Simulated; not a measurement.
# Band structure of AlN, by element

AlN, hexagonal, space group P6₃mc (No. 186), a = 3.113 Å and c = 4.981 Å. An LDA calculation by the program (a plane-wave cutoff of 420 eV and 12 × 12 × 6 k-points). The size of the dots shows how much of each state lies on each element, as shares of the weight projected on atoms.

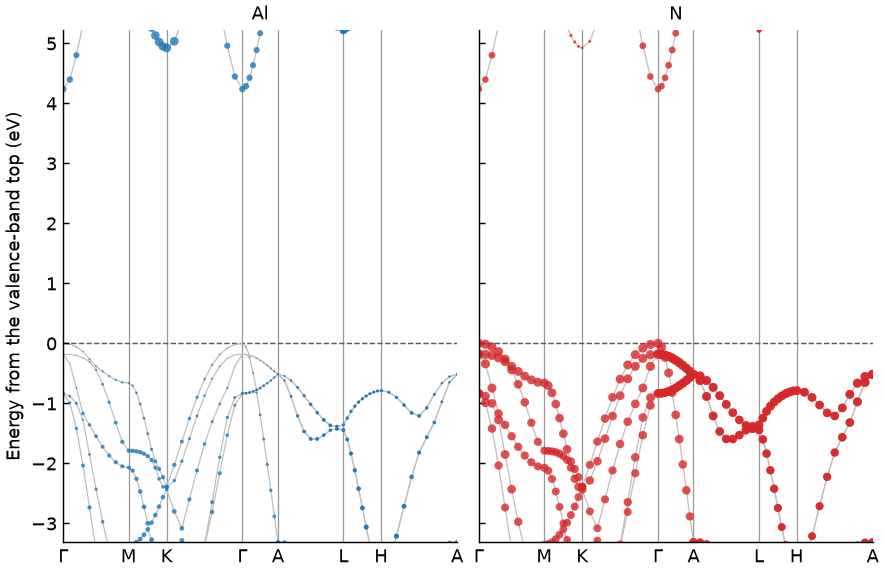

At the valence-band top, at Γ, nearly all of the weight lies on N. At the conduction-band bottom, at Γ, 51 % of the weight lies on N and 49 % on Al. Both band edges lie at Γ on this path. The gap is 4.24 eV and direct on this path, to within 0.01 eV. Gaps from LDA tend to fall short of measured ones, often by a third or more.

The run (SCF, bands and DOS, LDA, AlN, 4 atoms, k-mesh 12×12×6, cutoff 420 eV, dense mesh 18×18×10) took 12 s on 2 threads of Arm Neoverse V1, shared host.
